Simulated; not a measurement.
# Electron bands of MgO₂

MgO₂, trigonal, space group R3̄m (No. 166), with a = 3.169 Å and c = 10.370 Å. These bands were calculated with the PBEsol functional (a plane-wave cutoff of 420 eV and 9 × 9 × 9 k-points). Dots are the computed points. Zero is the top of the valence band.

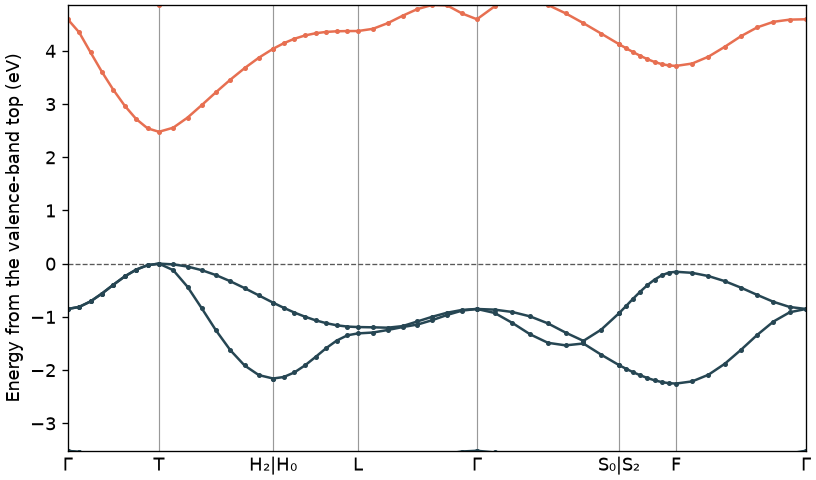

## Exercises

1. Where on the path is the highest filled state?
2. Where does the lowest empty state lie?
3. Is the gap on this path direct, and how large is it?

## Answers

1. At T.
2. At T.
3. Direct, 2.48 eV.

PBEsol as a rule gives too small a gap, so the measured one is probably larger. The structure is taken as given: this run doesn't tell whether it is the form that the compound takes at room conditions.

Wall times of the underlying runs (PBEsol, MgO2, 3 atoms, k-mesh 9×9×9, cutoff 420 eV), all on 4 threads of Arm Neoverse V2, shared host:

| run | dense mesh | wall time |
| --- | --- | --- |
| relaxation of atoms | – | 1.4 s |
| SCF, dense-mesh levels and bands, from a saved state | 12×12×12 | 1.3 s |
